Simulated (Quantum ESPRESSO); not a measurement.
# NdClO: which magnetic order is lowest

Wanted: the moments of NdClO and the energy of each order that was tried.

Method: PBE; plane waves with SSSP 1.3 efficiency PBE potentials, no spin-orbit coupling, in Quantum ESPRESSO 7.5.

## 1. The structure

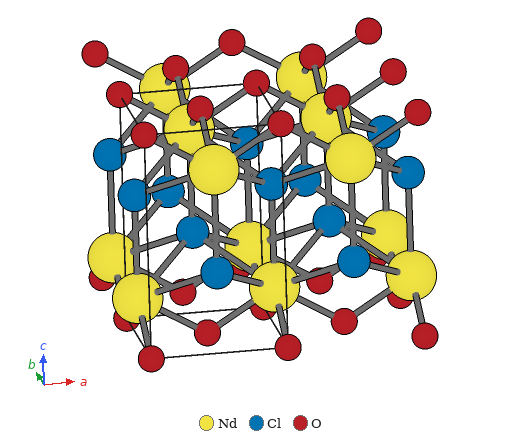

The starting structure, seen slightly off an axis (neodymium yellow, chlorine blue, oxygen red). 2×2×1 cells are drawn. Some periodic images of atoms are drawn too.

Structure file:

```cif
data_structure
_symmetry_space_group_name_H-M 'P4/nmm:1'
_symmetry_Int_Tables_number 129
_cell_length_a 4.0180
_cell_length_b 4.0180
_cell_length_c 6.7820
_cell_angle_alpha 90.000
_cell_angle_beta 90.000
_cell_angle_gamma 90.000
_cell_volume 109.49
loop_
_atom_site_label
_atom_site_type_symbol
_atom_site_symmetry_multiplicity
_atom_site_Wyckoff_symbol
_atom_site_fract_x
_atom_site_fract_y
_atom_site_fract_z
_atom_site_occupancy
Nd1 Nd 2 c 0.00000 0.50000 0.18000 1
Cl1 Cl 2 c 0.00000 0.50000 0.64000 1
O1 O 2 a 0.00000 0.00000 0.00000 1
```

The cell comes from the Crystallography Open Database.

## 2. Start 1: ferro ++

The signs are those of the starting moments on the seeded atoms, the atoms that are given a moment.

The input, pw.in:

```
&CONTROL
  calculation = 'scf'
  prefix = 'pwscf'
  outdir = './tmp'
  pseudo_dir = './pseudo'
  disk_io = 'nowf'
/
&SYSTEM
  ibrav = 0
  nat = 6
  ntyp = 3
  ecutwfc = 55
  ecutrho = 550
  nbnd = 40
  occupations = 'smearing'
  smearing = 'fd'
  degauss = 0.00999582
  nspin = 2
  starting_magnetization(1) = 0.2143
  starting_magnetization(2) = 0
  starting_magnetization(3) = 0
/
&ELECTRONS
  conv_thr = 1.2d-08
  electron_maxstep = 150
  mixing_beta = 0.3
  diago_david_ndim = 4
/
ATOMIC_SPECIES
Nd    144.2420 Nd.paw.z_14.atompaw.wentzcovitch.v1.2.upf
Cl     35.4500 cl_pbe_v1.4.uspp.F.UPF
O      15.9990 O.pbe-n-kjpaw_psl.0.1.UPF
CELL_PARAMETERS bohr
   7.5929195687    0.0000000000    0.0000000000
   0.0000000000    7.5929195687    0.0000000000
   0.0000000000    0.0000000000   12.8161225772
ATOMIC_POSITIONS crystal
Nd      0.0000000000    0.5000000000    0.1800000000
Nd      0.5000000000    0.0000000000    0.8200000000
Cl      0.0000000000    0.5000000000    0.6400000000
Cl      0.5000000000    0.0000000000    0.3600000000
O       0.0000000000    0.0000000000    0.0000000000
O       0.5000000000    0.5000000000    0.0000000000
K_POINTS automatic
6 6 6 0 0 0
```

The run is started by

```sh
> OMP_NUM_THREADS=1 mpirun -n 2 pw.x -nk 2 -in pw.in > pw.out
```

The program printed:

```text
Program PWSCF v.7.5 starts

     file Nd.paw.z_14.atompaw.wentzcovitch.v1.2.upf: wavefunction(s)  6S 0P 5D 0D 0F renormalized
     file O.pbe-n-kjpaw_psl.0.1.UPF: wavefunction(s)  2P renormalized
     Message from routine setup:
     using ibrav=0 with symmetry is DISCOURAGED, use correct ibrav instead

     K-points division:     npool     =       2
     Subspace diagonalization in iterative solution of the eigenvalue problem:

     G-vector sticks info
     --------------------
     sticks:   dense  smooth     PW     G-vecs:    dense   smooth      PW
     Sum        2537    1005    293               161015    40689    6533

     Using Slab Decomposition

     bravais-lattice index     =            0
     lattice parameter (alat)  =       7.5929  a.u.
     unit-cell volume          =     738.8806 (a.u.)^3
     number of atoms/cell      =            6
     number of atomic types    =            3
     number of electrons       =        54.00
     number of Kohn-Sham states=           40
     kinetic-energy cutoff     =      55.0000  Ry
     charge density cutoff     =     550.0000  Ry
     scf convergence threshold =      1.2E-08
     mixing beta               =       0.3000
     number of iterations used =            8  plain     mixing
     Exchange-correlation= SLA  PW   PBX  PBC
                           (   1   4   3   4   0   0   0)

     celldm(1)=   7.592920  celldm(2)=   0.000000  celldm(3)=   0.000000
     celldm(4)=   0.000000  celldm(5)=   0.000000  celldm(6)=   0.000000

     crystal axes: (cart. coord. in units of alat)
               a(1) = (   1.000000   0.000000   0.000000 )
               a(2) = (   0.000000   1.000000   0.000000 )
               a(3) = (   0.000000   0.000000   1.687904 )

     reciprocal axes: (cart. coord. in units 2 pi/alat)
               b(1) = (  1.000000  0.000000  0.000000 )
               b(2) = (  0.000000  1.000000  0.000000 )
               b(3) = (  0.000000  0.000000  0.592451 )

     PseudoPot. # 1 for Nd read from file:
     Nd.paw.z_14.atompaw.wentzcovitch.v1.2.upf
     Pseudo is Projector augmented-wave + core cor, Zval = 14.0
     Generated using ATOMPAW code
     Shape of augmentation charge: BESSEL
     Using radial grid of 1105 points,  8 beta functions with:
                l(1) =   0
                l(2) =   0
                l(3) =   1
                l(4) =   1
                l(5) =   2
                l(6) =   2
                l(7) =   3
                l(8) =   3
     Q(r) pseudized with 0 coefficients

     PseudoPot. # 2 for Cl read from file:
     cl_pbe_v1.4.uspp.F.UPF
     Pseudo is Ultrasoft + core correction, Zval =  7.0
     Generated by new atomic code, or converted to UPF format
     Using radial grid of  909 points,  6 beta functions with:
                l(1) =   0
                l(2) =   0
                l(3) =   1
                l(4) =   1
                l(5) =   2
                l(6) =   2
     Q(r) pseudized with  8 coefficients,  rinner =    1.300   1.300   1.300
                                                       1.300   1.300

     PseudoPot. # 3 for O  read from file:
     O.pbe-n-kjpaw_psl.0.1.UPF
     Pseudo is Projector augmented-wave + core cor, Zval =  6.0
     Generated using "atomic" code by A. Dal Corso  v.5.0.99 svn rev. 10869
     Shape of augmentation charge: BESSEL
     Using radial grid of 1095 points,  4 beta functions with:
                l(1) =   0
                l(2) =   0
                l(3) =   1
                l(4) =   1
     Q(r) pseudized with 0 coefficients

     atomic species   valence    mass     pseudopotential
     Nd               14.00   144.24200     Nd( 1.00)
     Cl                7.00    35.45000     Cl( 1.00)
     O                 6.00    15.99900     O ( 1.00)

     Starting magnetic structure
     atomic species   magnetization
     Nd              0.214
     Cl              0.000
     O               0.000

     16 Sym. Ops., with inversion, found ( 8 have fractional translation)

   Cartesian axes

     site n.     atom                  positions (alat units)
         1        Nd     tau(   1) = (   0.0000000   0.5000000   0.3038228  )
         2        Nd     tau(   2) = (   0.5000000   0.0000000   1.3840816  )
         3        Cl     tau(   3) = (   0.0000000   0.5000000   1.0802588  )
         4        Cl     tau(   4) = (   0.5000000   0.0000000   0.6076456  )
         5        O      tau(   5) = (   0.0000000   0.0000000   0.0000000  )
         6        O      tau(   6) = (   0.5000000   0.5000000   0.0000000  )

     number of k points=    40  Fermi-Dirac smearing, width (Ry)=  0.0100
                       cart. coord. in units 2pi/alat
        k(    1) = (   0.0000000   0.0000000   0.0000000), wk =   0.0046296
        k(    2) = (   0.0000000   0.0000000   0.0987418), wk =   0.0092593
        k(    3) = (   0.0000000   0.0000000   0.1974835), wk =   0.0092593
        k(    4) = (   0.0000000   0.0000000  -0.2962253), wk =   0.0046296
        k(    5) = (   0.0000000   0.1666667   0.0000000), wk =   0.0185185
        [... 35 further k-points ...]

     Dense  grid:   161015 G-vectors     FFT dimensions: (  60,  60,  96)

     Smooth grid:    40689 G-vectors     FFT dimensions: (  36,  36,  64)

     Generating pointlists ...
     new r_m :   0.2413 (alat units)  1.8325 (a.u.) for type    1
     new r_m :   0.3175 (alat units)  2.4105 (a.u.) for type    2
     new r_m :   0.2413 (alat units)  1.8325 (a.u.) for type    3

     Initial potential from superposition of free atoms

     starting charge      53.9876, renormalised to      54.0000

     negative rho (up, down):  1.452E-02 1.483E-02
     Starting wfcs are   80 randomized atomic wfcs
     Checking if some PAW data can be deallocated...

     Self-consistent Calculation

     iteration #  1     ecut=    55.00 Ry     beta= 0.30
     Davidson diagonalization with overlap
     ethr =  1.00E-02,  avg # of iterations =  2.1

     negative rho (up, down):  1.466E-02 1.494E-02

     total energy              =   -1225.24716120 Ry
     estimated scf accuracy    <       1.71323929 Ry

     total magnetization       =     5.99 Bohr mag/cell
     absolute magnetization    =     6.30 Bohr mag/cell

     iteration #  2     ecut=    55.00 Ry     beta= 0.30
     Davidson diagonalization with overlap
     ethr =  3.17E-03,  avg # of iterations =  2.9

     negative rho (up, down):  1.469E-02 1.497E-02

     total energy              =   -1225.57129145 Ry
     estimated scf accuracy    <       0.41125868 Ry

     total magnetization       =     6.00 Bohr mag/cell
     absolute magnetization    =     6.83 Bohr mag/cell

     iteration #  3     ecut=    55.00 Ry     beta= 0.30
     Davidson diagonalization with overlap
     ethr =  7.62E-04,  avg # of iterations =  2.4

     negative rho (up, down):  1.471E-02 1.496E-02

     total energy              =   -1225.66690732 Ry
     estimated scf accuracy    <       0.09952685 Ry

     total magnetization       =     6.00 Bohr mag/cell
     absolute magnetization    =     6.41 Bohr mag/cell

     [... further iterations left out ...]

     iteration # 20     ecut=    55.00 Ry     beta= 0.30
     Davidson diagonalization with overlap
     ethr =  7.66E-10,  avg # of iterations =  3.8

     negative rho (up, down):  1.449E-02 1.457E-02

     total energy              =   -1225.71629365 Ry
     estimated scf accuracy    <       0.00000018 Ry

     total magnetization       =     6.00 Bohr mag/cell
     absolute magnetization    =     6.41 Bohr mag/cell

     iteration # 21     ecut=    55.00 Ry     beta= 0.30
     Davidson diagonalization with overlap
     ethr =  3.34E-10,  avg # of iterations =  3.6

     negative rho (up, down):  1.449E-02 1.457E-02

     total energy              =   -1225.71629674 Ry
     estimated scf accuracy    <       0.00000007 Ry

     total magnetization       =     6.00 Bohr mag/cell
     absolute magnetization    =     6.41 Bohr mag/cell

     iteration # 22     ecut=    55.00 Ry     beta= 0.30
     Davidson diagonalization with overlap
     ethr =  1.29E-10,  avg # of iterations =  3.6

     negative rho (up, down):  1.449E-02 1.457E-02

     total energy              =   -1225.71629704 Ry
     estimated scf accuracy    <       0.00000004 Ry

     total magnetization       =     6.00 Bohr mag/cell
     absolute magnetization    =     6.41 Bohr mag/cell

     iteration # 23     ecut=    55.00 Ry     beta= 0.30
     Davidson diagonalization with overlap
     ethr =  8.24E-11,  avg # of iterations =  3.9

     negative rho (up, down):  1.449E-02 1.457E-02

     Magnetic moment per site  (integrated on atomic sphere of radius R)
     atom   1 (R=0.241)  charge=  9.5488  magn=  2.9153
     atom   2 (R=0.241)  charge=  9.5488  magn=  2.9153
     atom   3 (R=0.317)  charge=  6.6996  magn= -0.0159
     atom   4 (R=0.317)  charge=  6.6996  magn= -0.0159
     atom   5 (R=0.241)  charge=  6.2219  magn= -0.0820
     atom   6 (R=0.241)  charge=  6.2219  magn= -0.0820

     End of self-consistent calculation

     [... lines left out ...]
     the Fermi energy is    10.4782 ev

!    total energy              =   -1225.71629813 Ry
     estimated scf accuracy    <          3.6E-09 Ry
     smearing contrib. (-TS)   =      -0.04391361 Ry
     internal energy E=F+TS    =   -1225.67238451 Ry

     The total energy is F=E-TS. E is the sum of the following terms:
     one-electron contribution =     -91.36128353 Ry
     hartree contribution      =      86.99950730 Ry
     xc contribution           =     -62.39991238 Ry
     ewald contribution        =    -280.38815750 Ry
     one-center paw contrib.   =    -878.52253840 Ry

     total magnetization       =     6.00 Bohr mag/cell
     absolute magnetization    =     6.41 Bohr mag/cell

     convergence has been achieved in  23 iterations

=------------------------------------------------------------------------------=
   JOB DONE.
=------------------------------------------------------------------------------=
```

Elapsed: 6.8 min, on 2 MPI ranks of Intel Xeon 6975P-C (Granite Rapids), shared host; peak memory 1.9 GiB.

Spin moment in the atom's sphere by atom:

| atom | spin moment in the atom's sphere (μB) |
| --- | --- |
| Nd1 | 2.92 |
| Nd2 | 2.92 |
| Cl3 | -0.02 |
| Cl4 | -0.02 |
| O5 | -0.08 |
| O6 | -0.08 |

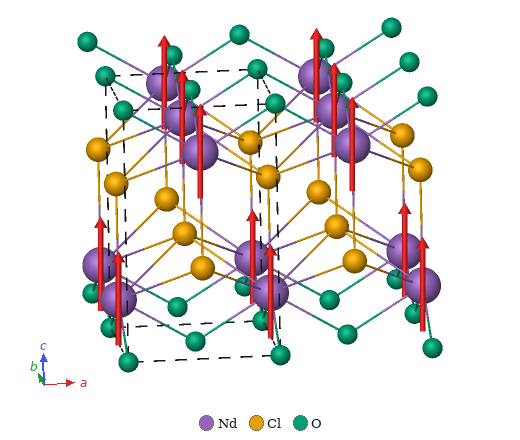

Spin moment in the atom's sphere as arrows, the longest 2.92 μB. Up and down stand for the sign. Arrows give size and sign along the axis of quantisation, drawn up and down the page. 2×2×1 cells are drawn. Some periodic images of atoms are drawn too.

This step gave:

* smearing term TS: 0.5975 eV
* magnetization: 6 μB
* absolute magnetization: 6.413 μB
* final state: ferromagnetic

[end of part 1 of 2]

[Logs and program files are shortened in this print: banners, set-up blocks, solver, clock and traceback lines can be left out without a mark of their own.]

[Logs are printed without paths, hosts, clocks, repeated set-up lines and the standing remarks that a program may print on its own settings, such as how far it seeks lower states.]

[Hosts, paths, dates, database ids (printed as entryN), source tags and the programs' standing remarks are cut or masked in the printed files.]

[Where a cell is said to come from a database of computed structures, the database is the Materials Project.]
